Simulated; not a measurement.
## CoSi2: single-point calculation

The run: single-point calculation of CoSi2 (Fm-3m, 3 atoms in the cell). Method and program: DFT, PBE, plane waves, PAW, spin-polarised.

The structure derives from an entry of the Crystallography Open Database.

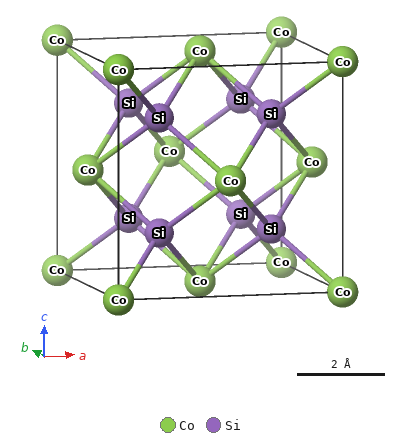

Figure 1. The structure as given in the input (ball-and-stick view of the cell 4 times as large as that of the calculation, set on its symmetry axes, seen slightly off an axis). An atom can appear more than once, as a periodic image. Near neighbours in the periodic cell (some may lie outside the picture): Co has 8 Si at 2.32 Å; Si has 4 Co at 2.32 Å.

### Input file
```yaml
crystal:
  lattice:
    - [0.0, 2.6824999877, 2.6824999877]
    - [2.6824999877, 0.0, 2.6824999877]
    - [2.6824999877, 2.6824999877, 0.0]
  atoms:
    - { symbol: Co, position: [0.0, 0.0, 0.0], spin: 1.5 }
    - { symbol: Si, position: [0.25, 0.25, 0.25] }
    - { symbol: Si, position: [0.75, 0.75, 0.75] }
basis:
  ecutwfc: 420
  ecutrho_ratio: 4
kpoints:
  mp_grid: { grid: [8, 8, 8] }
hamiltonian:
  xc: pbe
scf:
  occupations: { method: tetrahedron }
output:
  forces: true
  stress: true
  write_density: true
  write_potential: true
  elf: true
  volumetric_format: npy
magnetization:
  spin_polarized: true
```

Hardware: 4 threads of Arm Neoverse V1, 24 GiB of memory available, shared host.

Run as:
```bash
dft run input.yaml --threads 4 --pin off --max-ram 8192MiB --backend cpu --events-out ev --progress --plain --runs-dir out
```

### Log
```
Warning: output.forces, output.stress, relax.cell or npt_langevin: where a Kohn–Sham band that disperses or a degenerate level is filled in part under the method tetrahedron, the forces or the stress that this run publishes need not agree with its energy (scf.occupations.method in the input reference, under Limitations); prefer a smearing scheme for the forces or the stress
Engine: dft, aarch64-unknown-linux-gnu
Pseudopotentials: kind: paw
Pseudopotential: Co, paw, valence charge 17, recommended cutoff 420 eV (normal), Co.paw
Pseudopotential: Si, paw, valence charge 4, recommended cutoff 420 eV (normal), Si.paw
Functional definition: PBE
  parameter kappa = 0.804
  parameter beta = 0.06672455060314922
  exchange = pbe_x(kappa = kappa, mu = beta*pi^2/3)
  correlation = pbe_c(beta = beta)
Crystal: 3 atoms, lattice volume = 38.606 Å³
Basis set: ecut = 420 eV, 749 PW (Γ), exchange–correlation on 54×54×54 points (8 copies of the dense FFT grid, shifted against one another)
Bands: 18, of which v1, the nominal top of the filled ones, is band 13 counted from 1 (12 counted from 0)
Symmetry: 48 space group operations
Space group: Fm-3m (ITA 225), of the structure as read, at distance tolerance 3.4e-5 Å
Magnetic group: BNS 225.116 (UNI 1618), of the structure as read, at distance tolerance 3.4e-5 Å
k-points: 29 of 512
Non-local potential: Co, projectors of the file, l = 0: 3, l = 1: 2, l = 2: 3, l = 3: 1
Non-local potential: Si, projectors of the file, l = 0: 2, l = 1: 2, l = 2: 2
PAW form: soft (Blöchl's): semilocal exchange-correlation on the pseudo side does not see the compensation charge
PAW one-centre angular grid: Co, 590 points (default); XC on 64 Gauss nodes
PAW one-centre angular grid: Si, 110 points (default); XC on 64 Gauss nodes
Initial density: superposition of atomic densities (chi_scale 0.1, normalization cell)
Starting moments: Σ|m| = 1.5 μB on 1 of 3 sites
Initial wavefunctions: pseudopotential atomic-orbital guess
Functional: x = pbe(κ = 0.804, μ = 0.2195149727645171), c = pbe(β = 0.06672455060314922)
SCF iter   1: F=—  HF=-6400.074674 eV  |F-HF|=—  |Δ(HF+E_count)|=         —  Δρ=1.41e-1 (↑3.27e-2 ↓1.41e-1)  dr2=7.82e0  dr2_m=2.15e0  M=0.243 μB ∫|m|=0.415 μB  β_m=0.30  ethr=3.10e-3  ⟨swp⟩=6.1  Hψ=5390  notcnv=0
preconditioner: auto → Kerker (q_TF=auto, 2.538 Å⁻¹)  [metal: no gap  n_scr=14 (ndim 8)  ℏωp=24.6 eV  f_vac=0.000]
spin=Collinear: Kerker preconditioning applied to the charge; magnetization (m = ρ↑ − ρ↓) channel mixes plain (no charge-response kernel on spin).
SCF iter   2: F=—  HF=-6399.506122 eV  |F-HF|=—  |Δ(HF+E_count)|=   5.69e-1  Δρ=9.11e-2 (↑9.11e-2 ↓3.28e-2)  dr2=1.50e0  dr2_m=9.81e-1  M=0.279 μB ∫|m|=0.463 μB  β_m=0.30  ethr=3.10e-3  ⟨swp⟩=2.8  Hψ=2489  notcnv=0  defer=59
SCF iter   3: F=—  HF=-6399.348550 eV  |F-HF|=—  |Δ(HF+E_count)|=   1.58e-1  Δρ=5.42e-2 (↑4.27e-2 ↓5.42e-2)  dr2=1.03e0  dr2_m=7.06e-1  M=0.196 μB ∫|m|=0.352 μB  β_m=0.30  ethr=3.10e-3  ⟨swp⟩=2.3  Hψ=2076  notcnv=0  defer=61
SCF iter   4: F=—  HF=-6399.108787 eV  |F-HF|=—  |Δ(HF+E_count)|=   2.40e-1  Δρ=4.57e-2 (↑4.57e-2 ↓1.96e-2)  dr2=2.83e-1  dr2_m=3.66e-1  M=0.196 μB ∫|m|=0.340 μB  β_m=0.30  ethr=3.10e-3  ⟨swp⟩=2.2  Hψ=1819  notcnv=0  defer=62
SCF iter   5: F=—  HF=-6399.120538 eV  |F-HF|=—  |Δ(HF+E_count)|=   1.18e-2  Δρ=3.18e-2 (↑3.18e-2 ↓2.29e-2)  dr2=4.68e-2  dr2_m=2.61e-1  M=0.152 μB ∫|m|=0.278 μB  β_m=0.30  ethr=1.13e-3  ⟨swp⟩=2.0  Hψ=1596  notcnv=0  defer=59
SCF iter   6: F=—  HF=-6399.133495 eV  |F-HF|=—  |Δ(HF+E_count)|=   1.30e-2  Δρ=2.34e-2 (↑2.17e-2 ↓2.34e-2)  dr2=1.09e-3  dr2_m=1.80e-1  M=0.120 μB ∫|m|=0.230 μB  β_m=0.30  ethr=1.87e-4  ⟨swp⟩=2.0  Hψ=1963  notcnv=0  defer=63
SCF iter   7: F=—  HF=-6399.146837 eV  |F-HF|=—  |Δ(HF+E_count)|=   1.33e-2  Δρ=2.21e-2 (↑1.53e-2 ↓2.21e-2)  dr2=1.36e-2  dr2_m=1.24e-1  M=0.095 μB ∫|m|=0.190 μB  β_m=0.30  ethr=4.35e-6  ⟨swp⟩=2.6  Hψ=1890  notcnv=0  defer=63
SCF iter   8: F=—  HF=-6399.156680 eV  |F-HF|=—  |Δ(HF+E_count)|=   9.84e-3  Δρ=1.56e-2 (↑1.50e-2 ↓1.56e-2)  dr2=2.63e-4  dr2_m=8.27e-2  M=0.078 μB ∫|m|=0.159 μB  β_m=0.30  ethr=4.35e-6  ⟨swp⟩=2.9  Hψ=2074  notcnv=0  defer=63
SCF iter   9: F=—  HF=-6399.161191 eV  |F-HF|=—  |Δ(HF+E_count)|=   4.51e-3  Δρ=1.28e-2 (↑1.24e-2 ↓1.28e-2)  dr2=1.60e-4  dr2_m=5.62e-2  M=0.063 μB ∫|m|=0.133 μB  β_m=0.30  ethr=1.05e-6  ⟨swp⟩=2.1  Hψ=1793  notcnv=0  defer=63
Mixer restart at iter 9: flushing history
spin-set hold released at iteration 9 (site moments contracting): the magnetisation degrees of freedom join the quasi-Newton model from the next iteration; the mixer history was flushed
SCF iter  10: F=—  HF=-6399.164360 eV  |F-HF|=—  |Δ(HF+E_count)|=   3.17e-3  Δρ=1.06e-2 (↑1.06e-2 ↓1.02e-2)  dr2=3.91e-5  dr2_m=3.81e-2  M=0.051 μB ∫|m|=0.111 μB  β_m=0.48  ethr=6.39e-7  ⟨swp⟩=2.3  Hψ=1812  notcnv=0  defer=63
SCF iter  11: F=—  HF=-6399.171499 eV  |F-HF|=—  |Δ(HF+E_count)|=   7.14e-3  Δρ=5.77e-3 (↑4.67e-4 ↓5.77e-3)  dr2=7.50e-3  dr2_m=3.27e-3  M=0.013 μB ∫|m|=0.035 μB  β_m=0.44  ethr=1.56e-7  ⟨swp⟩=3.5  Hψ=2771  notcnv=0  defer=63
SCF iter  12: F=—  HF=-6399.171209 eV  |F-HF|=—  |Δ(HF+E_count)|=   2.90e-4  Δρ=7.55e-4 (↑7.55e-4 ↓5.26e-4)  dr2=4.57e-4  dr2_m=2.29e-5  M=-0.002 μB ∫|m|=0.005 μB  β_m=0.53  ethr=1.56e-7  ⟨swp⟩=3.4  Hψ=2735  notcnv=0  defer=62
SCF iter  13: F=—  HF=-6399.171187 eV  |F-HF|=—  |Δ(HF+E_count)|=   2.20e-5  Δρ=2.47e-4 (↑2.47e-4 ↓1.80e-4)  dr2=4.22e-5  dr2_m=6.07e-6  M=-0.001 μB ∫|m|=0.003 μB  β_m=0.65  ethr=1.56e-7  ⟨swp⟩=2.1  Hψ=1692  notcnv=0  defer=62
SCF iter  14: F=—  HF=-6399.171209 eV  |F-HF|=—  |Δ(HF+E_count)|=   2.17e-5  Δρ=2.32e-4 (↑1.94e-4 ↓2.32e-4)  dr2=4.42e-5  dr2_m=5.29e-7  M=-0.000 μB ∫|m|=0.001 μB  β_m=0.65  ethr=1.56e-7  ⟨swp⟩=2.1  Hψ=1596  notcnv=0  defer=62
SCF iter  15: F=—  HF=-6399.171203 eV  |F-HF|=—  |Δ(HF+E_count)|=   6.27e-6  Δρ=1.26e-5 (↑1.26e-5 ↓8.00e-6)  dr2=1.96e-8  dr2_m=3.04e-8  M=-0.000 μB ∫|m|=0.000 μB  β_m=0.82  ethr=1.56e-7  ⟨swp⟩=2.1  Hψ=1347  notcnv=0  defer=62
iter 16 did not close the SCF: its close was put off for a magnetic moment that had not settled (scf_convergence_deferred on its scf_iter line)
SCF iter  16: F=-6399.171203 eV  HF=-6399.171203 eV  |F-HF|=3.09e-8  |Δ(HF+E_count)|=   1.76e-7  Δρ=9.84e-6 (↑9.84e-6 ↓7.93e-6)  dr2=6.43e-8  dr2_m=1.69e-9  M=-0.000 μB ∫|m|=0.000 μB  β_m=0.91  ethr=7.83e-11  ⟨swp⟩=9.3  Hψ=7285  notcnv=0
iter 17 did not close the SCF: its close was put off for a magnetic moment that had not settled (scf_convergence_deferred on its scf_iter line)
SCF iter  17: F=-6399.171203 eV  HF=-6399.171203 eV  |F-HF|=3.49e-9  |Δ(HF+E_count)|=   2.23e-7  Δρ=2.67e-6 (↑1.65e-6 ↓2.67e-6)  dr2=5.31e-9  dr2_m=1.40e-10  M=-0.000 μB ∫|m|=0.000 μB  β_m=0.96  ethr=7.83e-11  ⟨swp⟩=5.2  Hψ=5579  notcnv=0
SCF iter  18: F=-6399.171203 eV  HF=-6399.171203 eV  |F-HF|=3.37e-11  |Δ(HF+E_count)|=   5.58e-8  Δρ=2.51e-7 (↑2.51e-7 ↓1.78e-7)  dr2=1.09e-10  dr2_m=2.62e-12  M=-0.000 μB ∫|m|=0.000 μB  ethr=2.12e-11  ⟨swp⟩=5.1  Hψ=4949  notcnv=0
SCF 1 converged in 18 iterations: F = -6399.171203 eV  dr2 = 1.09e-10
  greatest PAW one-centre occupation: 1.000 electrons in one spin orbital (limit 2), on the Co atom at site 0 (counted from 0), in its partial waves of l = 0
```

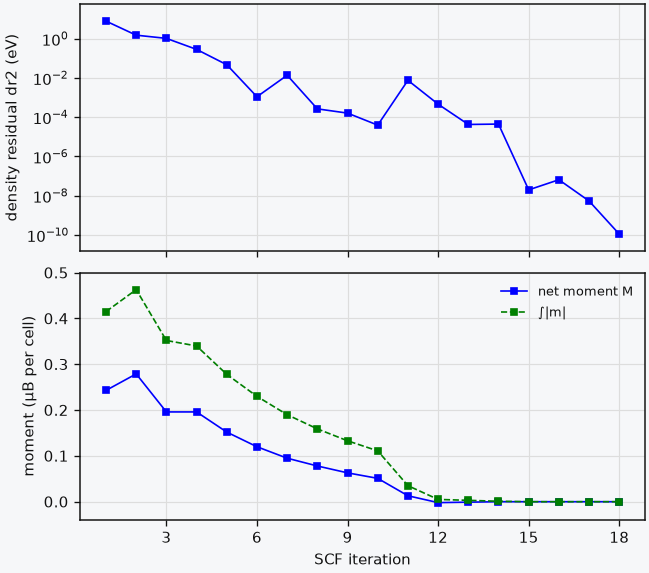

Figure 2. Convergence of the self-consistent field: density residual dr2 and magnetic moment against the SCF iteration. The residual falls unevenly and jumps up by a factor of two or more 3 times on the way down. The net moment goes from 0.2 to 0.0 μB per cell, and ∫|m| falls to zero.

```
WARN: the starting moments were not kept: the SCF closed with an absolute magnetisation of 1.1e-6 μB, where they sum to 1.5 μB in size (1 site). That is at most 0.1 of that sum. Measured as dr2_m measures the in/out step, that magnetisation stands 7.2e-13 eV from none, at or under the dr2_threshold of 1.0e-7 eV: it is no larger than a step whose dr2_m would equal this threshold. The system may hold no moment; this SCF shows only that its start led to no more than that. To try another start: raise the starting moments (crystal.atoms[].spin, magnetization.per_species, magnetization.initial_magnetization, or on a non-collinear deck that types none of these the spinor_matrix: blocks that start its atoms; where the total moment is fixed, keep their sum and leave initial_magnetization as it is; typed ones take the place of any that the run laid by itself, positive ones on a crystal's lanthanoids without a Hubbard term where scf.initial_density.shell_occupations: [] is typed) or, if the notice of its spin-set hold's release reads "site moments contracting" or "site moments show no strong build", lengthen the hold (scf.mixing.spin_hold: { on: { confirm: 4 } }). Each may lead to a state that holds a moment. A second SCF, from the converged charge density, with the starting moments and any scf.initial_density.shell_occupations laid on it anew, would have followed, and was not run: the deck does not ask for one (magnetization.retry_lost_moments is false, the default). To let it run, set magnetization.retry_lost_moments: true and run the deck again, where that key's refused combinations let it; where memory then withholds it, that run's warning says so.
this state was not tested for a lower state beside it, because cold or Methfessel-Paxton smearing, or corrected tetrahedra, fill the levels in a way that the test cannot read (fill_not_monotonic; see scf.lower_state_search)
SCF converged after 18 iterations
Magnetization: -0.0000 μB (12.5000 up, 12.5000 down)
Absolute magnetization: 0.0000 μB (∫|ρ↑−ρ↓|, with the PAW one-centre terms)
Spin contamination: 0.0000 ħ² per cell (⟨S²⟩ above its minimum at these occupations)
Per-site moments (μB) at R_I (Å): [(-5.722247425763389e-7, 0.9582841681873532), (-1.912937765717152e-8, 0.9582841681873532), (-1.9129377781925988e-8, 0.9582841681873532)]
Free energy (F): -6399.171203 eV
Harris-Foulkes:  -6399.171203 eV  (|F-HF|=3.37e-11)
Internal energy: -6399.170809 eV  (E = F + TS)
E sigma→0 (E₀):  -6399.171203 eV
Entropy (-TS):   -0.000393 eV (-0.131 meV/atom)
Fermi energy:    12.752508 eV
--- Per-component energies (eV) ---
  E_band       = -285.920110
  E_kinetic    = 547.090306
  E_local      = -4101.685237  (includes V_loc(G=0)·N_el)
  E_nonlocal   = 501.085887
  E_hartree    = 1784.215360
  E_xc         = -273.930789
  E_vxc        = -305.035710  (∫ρ·V_xc dr)
  E_paw        = -2541.349407  (= ΣΔE_a)
  E_vpaw       = -495.805801  (= ΣTr[D̂ρ^β])
  E_aug_tail   = 0.000165  (compensation charges beyond the density's cutoff)
  E_ewald      = -2314.597095
  E_smearing   = -0.000393  (= −TS)
  E_closure    = 0.000000  (closes the sum)
  Σ components = -6399.171203   (vs F -6399.171203, Δ=0.00e0)
--- Forces (eV/Å), atoms counted from 1 ---
  atom   1  Co    -0.00000000     0.00000000    -0.00000000
  atom   2  Si     0.00000000    -0.00000000     0.00000000
  atom   3  Si    -0.00000000     0.00000000     0.00000000
  max |Σ_I F_I| component: 3.70e-17 eV/Å
--- Stress (GPa, compression-positive) ---
       -0.696653       0.000000       0.000000
        0.000000      -0.696653       0.000000
        0.000000       0.000000      -0.696653
  P = ⅓ Tr σ = -0.6967 GPa (-6.967 kbar)
--- Band table (eV; the first three rows and the last of 58) ---
  k-point 0 ↑: bands = ["-81.9474", "-45.2615", "-45.2615", "-45.2615", "-0.2983", "8.7385", "8.7385", "8.7385", "10.9117", "10.9117", "13.5084", "16.2157", "16.2157", "16.2157", "16.2250", "16.2250", "16.2250", "18.4412"]
  k-point 1 ↑: bands = ["-81.9474", "-45.2619", "-45.2616", "-45.2616", "-0.0620", "8.1669", "8.8210", "8.8210", "10.8462", "10.8462", "13.4500", "14.4627", "15.1071", "15.1071", "17.2117", "17.2117", "18.0380", "18.0507"]
  k-point 2 ↑: bands = ["-81.9474", "-45.2627", "-45.2617", "-45.2617", "0.6364", "6.7868", "9.0186", "9.0186", "10.7686", "10.7686", "11.9477", "13.9893", "13.9893", "15.0288", "16.7072", "16.7072", "17.3783", "19.4462"]
  k-point 28 ↓: bands = ["-81.9474", "-45.2631", "-45.2631", "-45.2624", "4.6980", "4.6980", "6.7111", "6.8853", "10.5176", "10.5176", "10.8656", "11.3637", "12.1318", "16.4169", "16.4169", "18.6263", "19.3944", "22.2305"]
```

### File rho_z.tsv
```
# z_ang	rho[e/angstrom^3]	rho_spin[e/angstrom^3]
# format = dft-planar-average/11
# lattice	0.000000000	2.682499988	2.682499988
# lattice	2.682499988	0.000000000	2.682499988
# lattice	2.682499988	2.682499988	0.000000000
# sites	3
# site	27	0.000000000	0.000000000	0.000000000
# site	14	1.341249994	1.341249994	1.341249994
# site	14	4.023749982	4.023749982	4.023749982
0.000000	2.043284e0	-1.882636e-7
0.140505	1.866914e0	-1.739360e-7
0.281009	1.452569e0	-1.389932e-7
0.421514	1.018010e0	-1.011784e-7
0.562019	6.937056e-1	-7.239069e-8
0.702524	4.912699e-1	-5.158912e-8
0.843028	3.739443e-1	-3.411105e-8
0.983533	3.078713e-1	-1.864205e-8
1.124038	2.724402e-1	-5.497270e-9
1.264543	2.548248e-1	4.623546e-9
1.405047	2.474652e-1	1.113058e-8
1.545552	2.460914e-1	1.428472e-8
1.686057	2.471938e-1	1.516107e-8
1.826562	2.483362e-1	1.516310e-8
1.967066	2.483362e-1	1.516310e-8
2.107571	2.471938e-1	1.516107e-8
2.248076	2.460914e-1	1.428472e-8
2.388581	2.474652e-1	1.113058e-8
2.529085	2.548248e-1	4.623546e-9
2.669590	2.724402e-1	-5.497270e-9
2.810095	3.078713e-1	-1.864205e-8
2.950599	3.739443e-1	-3.411105e-8
3.091104	4.912699e-1	-5.158912e-8
3.231609	6.937056e-1	-7.239069e-8
3.372114	1.018010e0	-1.011784e-7
3.512618	1.452569e0	-1.389932e-7
3.653123	1.866914e0	-1.739360e-7
```

### File v_z.tsv
```
# z_ang	v_es[eV]	v_tot_up[eV]	v_tot_dn[eV]
# format = dft-planar-average/11
# xc	pbe
# density_cutoff_ev	1680
# datasets	Co=:simpson_from_first_knot:soft	Si=:simpson_from_first_knot:soft
# lattice	0.000000000	2.682499988	2.682499988
# lattice	2.682499988	0.000000000	2.682499988
# lattice	2.682499988	2.682499988	0.000000000
# sites	3
# site	27	0.000000000	0.000000000	0.000000000
# site	14	1.341249994	1.341249994	1.341249994
# site	14	4.023749982	4.023749982	4.023749982
0.000000	-8.309872e-3	-1.379964e1	-1.379964e1
0.140505	-1.131720e-1	-1.380524e1	-1.380524e1
0.281009	-2.456022e-1	-1.371203e1	-1.371203e1
0.421514	-1.572901e-1	-1.333637e1	-1.333637e1
0.562019	2.550059e-1	-1.255632e1	-1.255632e1
0.702524	1.007044e0	-1.136895e1	-1.136895e1
0.843028	2.021997e0	-9.891397e0	-9.891397e0
0.983533	3.160915e0	-8.309681e0	-8.309681e0
1.124038	4.312434e0	-6.774316e0	-6.774315e0
1.264543	5.469024e0	-5.275945e0	-5.275944e0
1.405047	6.680226e0	-3.723784e0	-3.723783e0
1.545552	7.906700e0	-2.180892e0	-2.180891e0
1.686057	8.995883e0	-9.081889e-1	-9.081875e-1
1.826562	9.698863e0	-1.747794e-1	-1.747780e-1
1.967066	9.698863e0	-1.747794e-1	-1.747780e-1
2.107571	8.995883e0	-9.081889e-1	-9.081875e-1
2.248076	7.906700e0	-2.180892e0	-2.180891e0
2.388581	6.680226e0	-3.723784e0	-3.723783e0
2.529085	5.469024e0	-5.275945e0	-5.275944e0
2.669590	4.312434e0	-6.774316e0	-6.774315e0
2.810095	3.160915e0	-8.309681e0	-8.309681e0
2.950599	2.021997e0	-9.891397e0	-9.891397e0
3.091104	1.007044e0	-1.136895e1	-1.136895e1
3.231609	2.550059e-1	-1.255632e1	-1.255632e1
3.372114	-1.572901e-1	-1.333637e1	-1.333637e1
3.512618	-2.456022e-1	-1.371203e1	-1.371203e1
3.653123	-1.131720e-1	-1.380524e1	-1.380524e1
```

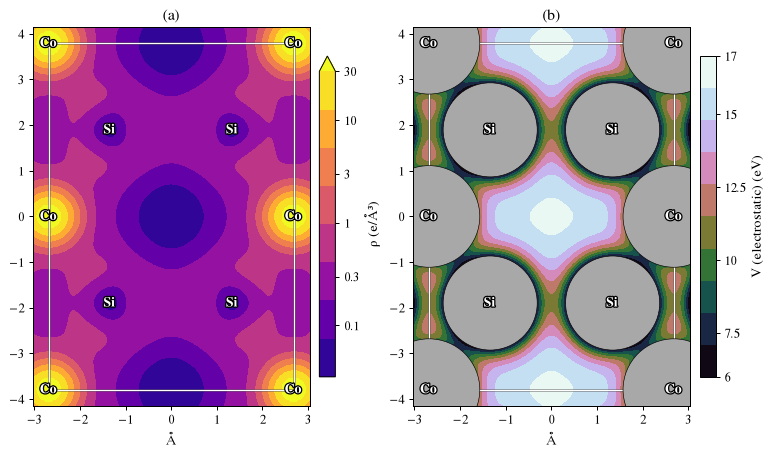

Figure 3. (a) valence charge density (pseudo); (b) electrostatic potential (local pseudopotential plus Hartree) felt by an electron on the (101) plane of the conventional cell. Grey discs, where drawn, cover atomic cores. Atoms in the plane: Co and Si. Co–Si (2.32 Å): the density is about 0.49 e/Å³ at the midpoint. Away from the nuclei the density in this plane falls to 0.03 e/Å³ at its lowest. Outside the cores the potential energy rises away from the atoms and is highest about 2.3 Å from the nearest atoms; outside the discs it spans about 10 eV, and its zero is arbitrary. The fields are those of the smooth PAW valence density.

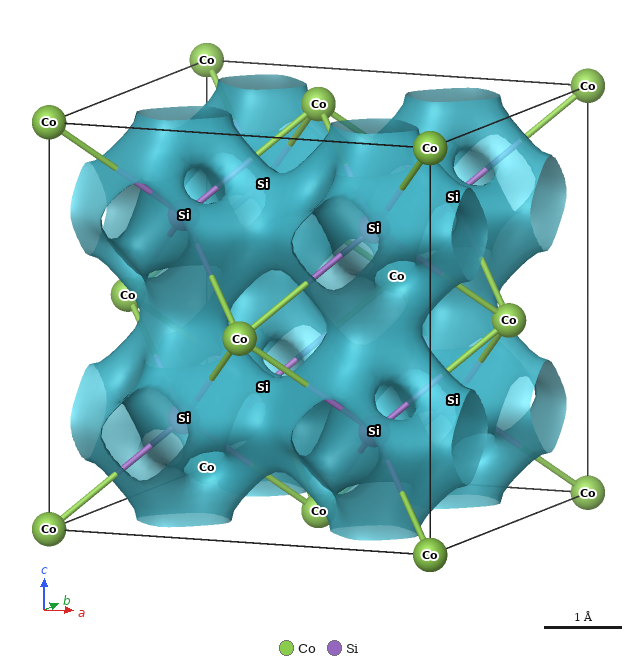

Figure 4. Isosurface of the ELF at 0.5 (cyan), seen slightly off an axis. Only the valence region is drawn (cores and ρ < 0.01 e/Å³ removed). Sticks mark near contacts. The outline is the cell set on symmetry axes. The ELF exceeds this value in one network that runs through the whole crystal, counted in one cell of 12 atoms. Along the contacts the grid gives the following. Co–Si (2.32 Å): the ELF is about 0.50 at the midpoint.

### Results in brief

- outcome: converged
- space group (tolerance 0.01 Å): Fm-3m (225)
- electrons treated: 25
- free energy: −6399.1712 eV
- Fermi energy: 12.753 eV
- net moment of the cell: 0.00 μB
- integrated absolute moment: 0.00 μB
- pressure: −0.70 GPa
- largest force (length of the vector): under 0.001 eV/Å
- wall time: 2 s (CPU time 7 s)
- peak memory: 0.33 GiB

Settings chosen away from the usual ones: scf.occupations.width = null, scf.occupations.method = "tetrahedron". Warnings of the run: some starting moments were not kept; the state was not tested for a lower one; forces and stress from tetrahedron occupations may miss the slope of the energy.
